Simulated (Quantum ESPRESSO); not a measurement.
# Grüneisen parameters and expansion of AlP (F-43m), part 5 of 8

Aim: how the vibrations of AlP shift with volume, and the expansion that follows.

Measurements to reproduce:
- heat capacity C_P per formula unit 42 J/mol/K and bulk modulus 86 GPa near room temperature (given in “High-Throughput Prediction of Finite-Temperature Properties using the Quasi-Harmonic Approximation”, 2016, arXiv:1603.06924)

Quantum ESPRESSO 7.5; DFT LDA, scalar-relativistic, plane waves, PseudoDojo norm-conserving pseudopotentials.

So far. Step 4 (Ground state at this cell): On a basis chosen for the relaxed cell the pressure is 0 GPa, small enough for phonons. Step 5 (Zone-centre response): The Born charges sum to zero within 0.051 e; the rest is removed before use. Acoustic frequencies in this log differ from zero by the error of the sum rule, which ph.x does not impose.

The database entry behind the starting cell differs from later determinations by our own check (0.1 to 0.3 % short, probably kX units), so it need not match the best structure at ambient conditions.

**6. Forces on a displaced cell**

System of this step: AlP. The structure is monoclinic, space group Cm (No. 8). The conventional cell has a = 13.292 Å, b = 7.674 Å, c = 7.674 Å, α = 90.00°, β = 125.26°, γ = 90.00°. Nearest to Al lie 4 P at 2.35 to 2.37 Å. Nearest to Al lie 4 P at 2.33 to 2.35 Å. Nearest to Al lie 4 P at 2.35 Å. Al has 4 P at 2.35 Å nearest. Nearest to Al lie 4 P at 2.35 Å. Farther neighbours are not listed.

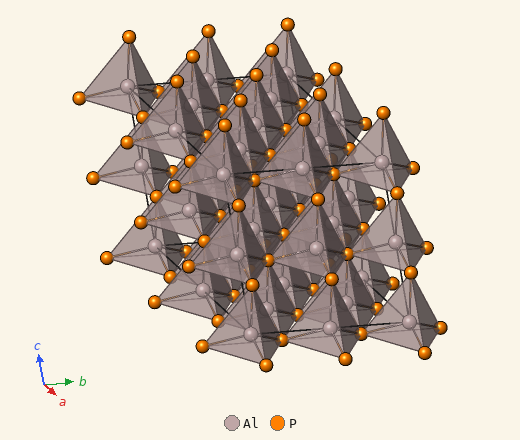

The cell of this step (aluminium light grey, phosphorus orange). Some periodic images of atoms are drawn too.

Input file disp-00002.in:

```
 &control
    calculation='scf',
    prefix='x',
    outdir='./tmp',
    pseudo_dir='./pseudo',
    tprnfor=.true.,
    disk_io='none',
 /
 &system
    ibrav=0,
    nat=16,
    ntyp=2,
    ecutwfc=48.0,
    occupations='fixed',
    nbnd=34,
 /
 &electrons
    conv_thr=1.0d-11,
    mixing_beta=0.7,
    electron_maxstep=100,
 /
ATOMIC_SPECIES
 Al     26.9815  Al.upf
 P      30.9738  P.upf
CELL_PARAMETERS angstrom
     0.000000000    5.426516616    5.426516616
     5.426516616    0.000000000    5.426516616
     5.426516616    5.426516616    0.000000000
ATOMIC_POSITIONS crystal
 Al     0.000000000   0.000000000   0.000000000
 Al     0.500000000   0.000000000   0.000000000
 Al     0.000000000   0.500000000   0.000000000
 Al     0.500000000   0.500000000   0.000000000
 Al     0.000000000   0.000000000   0.500000000
 Al     0.500000000   0.000000000   0.500000000
 Al     0.000000000   0.500000000   0.500000000
 Al     0.500000000   0.500000000   0.500000000
 P      0.127606117   0.125000000   0.125000000
 P      0.625000000   0.125000000   0.125000000
 P      0.125000000   0.625000000   0.125000000
 P      0.625000000   0.625000000   0.125000000
 P      0.125000000   0.125000000   0.625000000
 P      0.625000000   0.125000000   0.625000000
 P      0.125000000   0.625000000   0.625000000
 P      0.625000000   0.625000000   0.625000000
K_POINTS automatic
 3 3 3 0 0 0
```

Command:

```bash
$ OMP_NUM_THREADS=1 mpirun -n 4 pw.x -nk 4 -in disp-00002.in > disp-00002.out
```

The log of the run:

```text
[banner, memory and clock lines left out]
Program PWSCF v.7.5

     Message from routine setup:
     using ibrav=0 with symmetry is DISCOURAGED, use correct ibrav instead

     G-vector sticks info

     bravais-lattice index     =            0
     lattice parameter (alat)  =      14.5022  a.u.
     unit-cell volume          =    2156.7013 (a.u.)^3
     number of atoms/cell      =           16
     number of atomic types    =            2
     number of electrons       =        64.00
     number of Kohn-Sham states=           34
     kinetic-energy cutoff     =      48.0000  Ry
     charge density cutoff     =     192.0000  Ry
     scf convergence threshold =      1.0E-11
     mixing beta               =       0.7000
     number of iterations used =            8  plain     mixing
     Exchange-correlation= SLA  PW   NOGX NOGC
                           (   1   4   0   0   0   0   0)

     celldm(1)=  14.502237  celldm(2)=   0.000000  celldm(3)=   0.000000
     celldm(4)=   0.000000  celldm(5)=   0.000000  celldm(6)=   0.000000

     crystal axes: (cart. coord. in units of alat)
               a(1) = (   0.000000   0.707107   0.707107 )
               a(2) = (   0.707107   0.000000   0.707107 )
               a(3) = (   0.707107   0.707107   0.000000 )

     reciprocal axes: (cart. coord. in units 2 pi/alat)
               b(1) = ( -0.707107  0.707107  0.707107 )
               b(2) = (  0.707107 -0.707107  0.707107 )
               b(3) = (  0.707107  0.707107 -0.707107 )

     PseudoPot. # 1 for Al read from file:
     ./pseudo/Al.upf
     Pseudo is Norm-conserving + core correction, Zval =  3.0
     Using radial grid of 1854 points,  6 beta functions with:
                l(1) =   0
                l(2) =   0
                l(3) =   1
                l(4) =   1
                l(5) =   2
                l(6) =   2

     PseudoPot. # 2 for P  read from file:
     ./pseudo/P.upf
     Pseudo is Norm-conserving + core correction, Zval =  5.0
     Using radial grid of 1298 points,  6 beta functions with:
                l(1) =   0
                l(2) =   0
                l(3) =   1
                l(4) =   1
                l(5) =   2
                l(6) =   2

     atomic species   valence    mass     pseudopotential
     Al                3.00    26.98150     Al( 1.00)
     P                 5.00    30.97380     P ( 1.00)

      2 Sym. Ops. (no inversion) found

   Cartesian axes

     site n.     atom                  positions (alat units)
         1        Al     tau(   1) = (   0.0000000   0.0000000   0.0000000  )
         2        Al     tau(   2) = (   0.0000000   0.3535534   0.3535534  )
         3        Al     tau(   3) = (   0.3535534   0.0000000   0.3535534  )
         4        Al     tau(   4) = (   0.3535534   0.3535534   0.7071068  )
         5        Al     tau(   5) = (   0.3535534   0.3535534   0.0000000  )
         6        Al     tau(   6) = (   0.3535534   0.7071068   0.3535534  )
         7        Al     tau(   7) = (   0.7071068   0.3535534   0.3535534  )
         8        Al     tau(   8) = (   0.7071068   0.7071068   0.7071068  )
         9        P      tau(   9) = (   0.1767767   0.1786195   0.1786195  )
        10        P      tau(  10) = (   0.1767767   0.5303301   0.5303301  )
        11        P      tau(  11) = (   0.5303301   0.1767767   0.5303301  )
        12        P      tau(  12) = (   0.5303301   0.5303301   0.8838835  )
        13        P      tau(  13) = (   0.5303301   0.5303301   0.1767767  )
        14        P      tau(  14) = (   0.5303301   0.8838835   0.5303301  )
        15        P      tau(  15) = (   0.8838835   0.5303301   0.5303301  )
        16        P      tau(  16) = (   0.8838835   0.8838835   0.8838835  )

     number of k points=    10
                       cart. coord. in units 2pi/alat
        k(    1) = (   0.0000000   0.0000000   0.0000000), wk =   0.0740741
        k(    2) = (   0.2357023   0.2357023  -0.2357023), wk =   0.2962963
        k(    3) = (   0.4714045   0.0000000  -0.0000000), wk =   0.1481481
        k(    4) = (  -0.0000000  -0.4714045   0.4714045), wk =   0.1481481
        k(    5) = (  -0.2357023   0.2357023   0.2357023), wk =   0.1481481
        k(    6) = (   0.2357023   0.2357023   0.2357023), wk =   0.1481481
        k(    7) = (   0.0000000   0.4714045  -0.0000000), wk =   0.2962963
        k(    8) = (   0.0000000  -0.4714045  -0.4714045), wk =   0.1481481
        k(    9) = (  -0.4714045   0.0000000  -0.4714045), wk =   0.2962963
        k(   10) = (   0.4714045   0.0000000  -0.4714045), wk =   0.2962963

     Dense  grid:    96905 G-vectors     FFT dimensions: (  64,  64,  64)

     Initial potential from superposition of free atoms

     starting charge      63.9814, renormalised to      64.0000
     Starting wfcs are   64 randomized atomic wfcs

     per-process dynamical memory:   125.1 Mb

     Self-consistent Calculation

     iteration #  1     ecut=    48.00 Ry     beta= 0.70
     Davidson diagonalization with overlap
     ethr =  1.00E-02,  avg # of iterations =  4.0

     total energy              =    -149.57894425 Ry
     estimated scf accuracy    <       0.73378795 Ry

     iteration #  2     ecut=    48.00 Ry     beta= 0.70
     Davidson diagonalization with overlap
     ethr =  1.15E-03,  avg # of iterations =  2.0

     total energy              =    -149.78017896 Ry
     estimated scf accuracy    <       0.07566121 Ry

     iteration #  3     ecut=    48.00 Ry     beta= 0.70
     Davidson diagonalization with overlap
     ethr =  1.18E-04,  avg # of iterations = 10.7

     total energy              =    -149.78725698 Ry
     estimated scf accuracy    <       0.00665489 Ry

     iteration #  4     ecut=    48.00 Ry     beta= 0.70
     Davidson diagonalization with overlap
     ethr =  1.04E-05,  avg # of iterations =  7.3

     total energy              =    -149.79012229 Ry
     estimated scf accuracy    <       0.00205604 Ry

     iteration #  5     ecut=    48.00 Ry     beta= 0.70
     Davidson diagonalization with overlap
     c_bands:  1 eigenvalues not converged
     ethr =  3.21E-06,  avg # of iterations =  6.8

     total energy              =    -149.79006620 Ry
     estimated scf accuracy    <       0.00040958 Ry

     iteration #  6     ecut=    48.00 Ry     beta= 0.70
     Davidson diagonalization with overlap
     ethr =  6.40E-07,  avg # of iterations =  3.4

     total energy              =    -149.79026575 Ry
     estimated scf accuracy    <       0.00003130 Ry

     iteration #  7     ecut=    48.00 Ry     beta= 0.70
     Davidson diagonalization with overlap
     ethr =  4.89E-08,  avg # of iterations =  3.8

     total energy              =    -149.79026999 Ry
     estimated scf accuracy    <       0.00002283 Ry

     iteration #  8     ecut=    48.00 Ry     beta= 0.70
     Davidson diagonalization with overlap
     ethr =  3.57E-08,  avg # of iterations =  1.0

     total energy              =    -149.79026524 Ry
     estimated scf accuracy    <       0.00001163 Ry

     iteration #  9     ecut=    48.00 Ry     beta= 0.70
     Davidson diagonalization with overlap
     ethr =  1.82E-08,  avg # of iterations =  2.0

     total energy              =    -149.79026675 Ry
     estimated scf accuracy    <       0.00000061 Ry

     iteration # 10     ecut=    48.00 Ry     beta= 0.70
     Davidson diagonalization with overlap
     ethr =  9.59E-10,  avg # of iterations =  4.2

     total energy              =    -149.79026709 Ry
     estimated scf accuracy    <       0.00000003 Ry

     iteration # 11     ecut=    48.00 Ry     beta= 0.70
     Davidson diagonalization with overlap
     ethr =  4.94E-11,  avg # of iterations =  4.1

     total energy              =    -149.79026710 Ry
     estimated scf accuracy    <          4.3E-09 Ry

     iteration # 12     ecut=    48.00 Ry     beta= 0.70
     Davidson diagonalization with overlap
     ethr =  6.65E-12,  avg # of iterations =  2.9

     total energy              =    -149.79026710 Ry
     estimated scf accuracy    <          2.4E-09 Ry

     iteration # 13     ecut=    48.00 Ry     beta= 0.70
     Davidson diagonalization with overlap
     ethr =  3.73E-12,  avg # of iterations =  2.1

     total energy              =    -149.79026710 Ry
     estimated scf accuracy    <          4.2E-11 Ry

     iteration # 14     ecut=    48.00 Ry     beta= 0.70
     Davidson diagonalization with overlap
     ethr =  1.00E-13,  avg # of iterations =  6.0

     total energy              =    -149.79026710 Ry
     estimated scf accuracy    <          3.2E-11 Ry

     iteration # 15     ecut=    48.00 Ry     beta= 0.70
     Davidson diagonalization with overlap
     ethr =  1.00E-13,  avg # of iterations =  1.0

     total energy              =    -149.79026710 Ry
     estimated scf accuracy    <          2.5E-11 Ry

     iteration # 16     ecut=    48.00 Ry     beta= 0.70
     Davidson diagonalization with overlap
     ethr =  1.00E-13,  avg # of iterations =  1.0

     End of self-consistent calculation

          k = 0.0000 0.0000 0.0000 ( 12039 PWs)   bands (ev):

    -6.6007  -4.8642  -4.8617  -4.8617  -4.8594  -4.1745  -4.1744  -4.1744
    -0.6490  -0.6439  -0.6438  -0.6388  -0.4034  -0.3984  -0.3933   2.8560
     2.8619   2.8624   2.8624   2.8629   2.8688   4.2253   4.2375   4.2399
     4.2400   4.2404   4.2405   4.2430   4.2549   5.0131   5.0198   5.0271
     6.4353   6.4353

          k = 0.2357 0.2357-0.2357 ( 12080 PWs)   bands (ev):

    -6.2898  -5.4757  -4.7435  -4.7398  -4.7361  -4.4133  -4.4093  -4.4053
    -0.2816  -0.2746  -0.2681   0.0034   0.0110   0.0189   0.5844   2.1660
     2.1716   2.1770   2.9539   2.9600   2.9659   3.1026   3.1233   3.1272
     3.1316   3.7851   3.7898   3.7947   4.3865   4.3976   4.7652   4.7764
     7.1522   7.1553

          k = 0.4714 0.0000-0.0000 ( 12114 PWs)   bands (ev):

    -6.1850  -5.0742  -4.9693  -4.9620  -4.9620  -4.9548  -4.1342  -4.1341
    -0.1202  -0.1198   0.1262   0.1354   0.1354   0.1448   0.9354   2.0168
     2.0169   2.2613   2.2614   2.7160   2.7256   2.7257   2.7351   3.2446
     3.2447   3.2930   4.1716   4.1775   4.1779   4.1832   4.2502   4.2503
     7.0974   8.0822

          k =-0.0000-0.4714 0.4714 ( 12102 PWs)   bands (ev):

    -5.8025  -5.5259  -5.5257  -4.8334  -4.8234  -4.3463  -4.3452  -4.3435
    -0.0790  -0.0704   0.0285   0.5062   0.5233   1.3441   1.3442   1.3733
     1.7929   1.7942   1.9121   2.2548   2.2635   2.9668   2.9756   3.3375
     3.3738   3.3819   3.5135   3.6432   3.6435   3.8130   3.8138   4.7078
     7.7196   8.3174

          k =-0.2357 0.2357 0.2357 ( 12080 PWs)   bands (ev):

[...]
7.1568   7.1576

          k = 0.2357 0.2357 0.2357 ( 12080 PWs)   bands (ev):

[...]
7.1518   7.1537

          k = 0.0000 0.4714-0.0000 ( 12114 PWs)   bands (ev):

[...]
7.0974   8.0820

          k = 0.0000-0.4714-0.4714 ( 12102 PWs)   bands (ev):

[...]
7.7199   8.3177

          k =-0.4714 0.0000-0.4714 ( 12102 PWs)   bands (ev):

    -5.8028  -5.5298  -5.5219  -4.8305  -4.8253  -4.3477  -4.3448  -4.3428
    -0.0803  -0.0732   0.0312   0.5063   0.5162   1.3410   1.3491   1.3745
     1.7952   1.7979   1.9162   2.2558   2.2629   2.9677   2.9721   3.3372
     3.3770   3.3856   3.5101   3.6421   3.6499   3.8048   3.8147   4.7031
     7.7164   8.3140

          k = 0.4714 0.0000-0.4714 ( 12102 PWs)   bands (ev):

    -5.8023  -5.5296  -5.5217  -4.8316  -4.8264  -4.3472  -4.3447  -4.3430
    -0.0762  -0.0692   0.0258   0.5132   0.5233   1.3388   1.3472   1.3726
     1.7889   1.7919   1.9083   2.2555   2.2626   2.9705   2.9750   3.3376
     3.3703   3.3785   3.5165   3.6373   3.6446   3.8113   3.8217   4.7125
     7.7231   8.3220

     highest occupied, lowest unoccupied level (ev):     5.0271    6.4353

!    total energy              =    -149.79026710 Ry
     estimated scf accuracy    <          1.5E-12 Ry

     The total energy is the sum of the following terms:
     one-electron contribution =      26.99440332 Ry
     hartree contribution      =      14.48371079 Ry
     xc contribution           =     -50.88899219 Ry
     ewald contribution        =    -140.37938902 Ry

     convergence has been achieved in  16 iterations

     Forces acting on atoms (cartesian axes, Ry/au):

     atom    1 type  1   force =     0.00205886    0.00244930    0.00244930
     atom    2 type  1   force =    -0.00226388    0.00260276    0.00260276
     atom    3 type  1   force =    -0.00001619    0.00037592    0.00035607
     atom    4 type  1   force =    -0.00000150   -0.00005695   -0.00005762
     atom    5 type  1   force =    -0.00001619    0.00035607    0.00037592
     atom    6 type  1   force =    -0.00000150   -0.00005762   -0.00005695
     atom    7 type  1   force =    -0.00006105    0.00000412    0.00000412
     atom    8 type  1   force =     0.00006236    0.00000473    0.00000473
     atom    9 type  2   force =     0.00023570   -0.00647642   -0.00647642
     atom   10 type  2   force =    -0.00000164    0.00062046    0.00062046
     atom   11 type  2   force =     0.00035608   -0.00013950    0.00026489
     atom   12 type  2   force =    -0.00035346    0.00026632   -0.00013882
     atom   13 type  2   force =     0.00035608    0.00026489   -0.00013950
     atom   14 type  2   force =    -0.00035346   -0.00013882    0.00026632
     atom   15 type  2   force =    -0.00000020   -0.00008915   -0.00008915
     atom   16 type  2   force =     0.00000000    0.00001389    0.00001389

     Total force =     0.011003     Total SCF correction =     0.000001
     Message from routine punch:
     Nothing written, as per user request (disk_io='none')
```

Elapsed: 49 s, on 4 MPI ranks of Arm Neoverse V1, shared host; 3.3 min of CPU time.

Numbers from this step:

* gap on the k-mesh: 1.408 eV

Force by atom:

| atom | x (eV/Å) | y (eV/Å) | z (eV/Å) | size |
| --- | --- | --- | --- | --- |
| Al1 | 0.053 | 0.063 | 0.063 | 0.104 |
| Al2 | -0.058 | 0.067 | 0.067 | 0.111 |
| Al3 | 0.000 | 0.010 | 0.009 | 0.013 |
| Al4 | 0.000 | -0.001 | -0.001 | 0.002 |
| Al5 | 0.000 | 0.009 | 0.010 | 0.013 |
| Al6 | 0.000 | -0.001 | -0.001 | 0.002 |
| Al7 | -0.002 | 0.000 | 0.000 | 0.002 |
| Al8 | 0.002 | 0.000 | 0.000 | 0.002 |
| P9 | 0.006 | -0.167 | -0.167 | 0.236 |
| P10 | 0.000 | 0.016 | 0.016 | 0.023 |
| P11 | 0.009 | -0.004 | 0.007 | 0.012 |
| P12 | -0.009 | 0.007 | -0.004 | 0.012 |
| P13 | 0.009 | 0.007 | -0.004 | 0.012 |
| P14 | -0.009 | -0.004 | 0.007 | 0.012 |
| P15 | 0.000 | -0.002 | -0.002 | 0.003 |
| P16 | 0.000 | 0.000 | 0.000 | 0.001 |

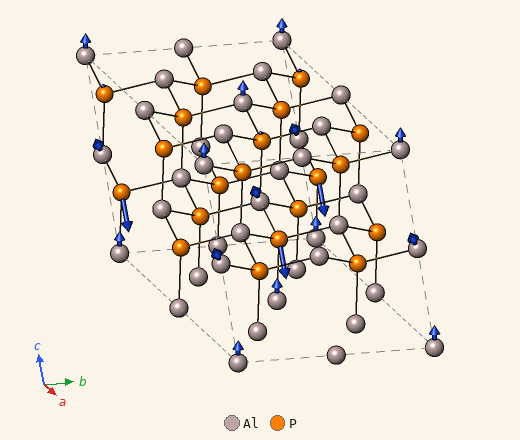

Force as arrows, the longest 0.236 eV/Å. Bonds to atoms that aren't drawn are left out. Some periodic images of atoms are drawn too.

**7. A displaced supercell**

One atom (for the harmonic constants) or a pair of atoms (for the cubic ones) is moved by a few hundredths of an ångström; the forces on all atoms give a column of force constants. The threshold is tight because the forces are small.

disp-00001.in, as its differences from disp-00002.in of step 6:

```diff
@@ -29,3 +29,3 @@
 ATOMIC_POSITIONS crystal
- Al     0.000000000   0.000000000   0.000000000
+ Al     0.002606117   0.000000000   0.000000000
  Al     0.500000000   0.000000000   0.000000000
@@ -37,3 +37,3 @@
  Al     0.500000000   0.500000000   0.500000000
- P      0.127606117   0.125000000   0.125000000
+ P      0.125000000   0.125000000   0.125000000
  P      0.625000000   0.125000000   0.125000000
```

Command:

```bash
$ OMP_NUM_THREADS=1 mpirun -n 4 pw.x -nk 4 -in disp-00001.in > disp-00001.out
```

The log of the run:

```text
[banner, memory and clock lines left out]
Program PWSCF v.7.5

     Message from routine setup:
     using ibrav=0 with symmetry is DISCOURAGED, use correct ibrav instead

     G-vector sticks info

     bravais-lattice index     =            0
     lattice parameter (alat)  =      14.5022  a.u.
     unit-cell volume          =    2156.7013 (a.u.)^3
     number of atoms/cell      =           16
     number of atomic types    =            2
     number of electrons       =        64.00
[...]
atom    1 type  1   force =    -0.00023477   -0.00633427   -0.00633427
     atom    2 type  1   force =     0.00000461    0.00089457    0.00089457
     atom    3 type  1   force =     0.00043887   -0.00061740    0.00045732
[...]
atom   15 type  2   force =    -0.00006186    0.00000422    0.00000422
     atom   16 type  2   force =     0.00006164    0.00000464    0.00000464

     Total force =     0.010978     Total SCF correction =     0.000002
     Message from routine punch:
     Nothing written, as per user request (disk_io='none')
[key lines of the parts left out:]
!    total energy              =    -149.79027091 Ry
convergence has been achieved in  17 iterations
```

The job ended after 56 s (4 MPI ranks; 3.7 min of CPU time).

At this level the gap is 1.40 eV on the k-mesh of the self-consistent run, which can miss the band edges.

(Continued in part 6 of 8.)

[Logs are printed without paths, hosts, clocks, repeated set-up lines and the standing remarks that a program may print on its own settings, such as how far it seeks lower states.]

[Hosts, paths, dates, database ids (printed as entryN), source tags and the programs' standing remarks are cut or masked in the printed files.]

[A step with changed settings may run another functional than the one named; its input shows which.]

[Of the runs on displaced cells, only some may be shown.]
